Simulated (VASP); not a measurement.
# Bands of ZrS₂ along high-symmetry lines, by element

ZrS₂ (space group P3̄m1, No. 164), a = 3.597 Å and c = 5.638 Å. Computed with LDA in VASP (7 × 7 × 4 k-points). The size of the dots shows how much of each state lies on each element, as shares of the weight projected on atoms.

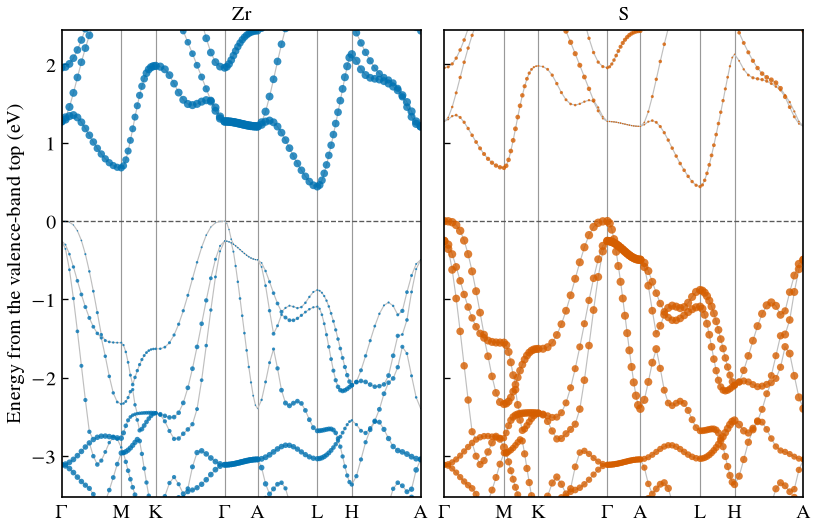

At the valence-band top, at Γ, nearly all of the weight lies on S. At the conduction-band bottom, at L, 85 % of the weight lies on Zr and 15 % on S. On the lines shown, the highest filled state is at Γ, the lowest empty one at L. That makes an indirect gap of 0.44 eV. Vertical transitions start at 1.27 eV, at Γ. Gaps from LDA tend to fall short of measured ones, often by a third or more.

Measured cost: 70 s on 2 MPI ranks of Intel Xeon Platinum 8488C (Sapphire Rapids), shared host (VASP, SCF and bands, LDA, ZrS2, 3 atoms, k-mesh 7×7×4, cutoff 400 eV).
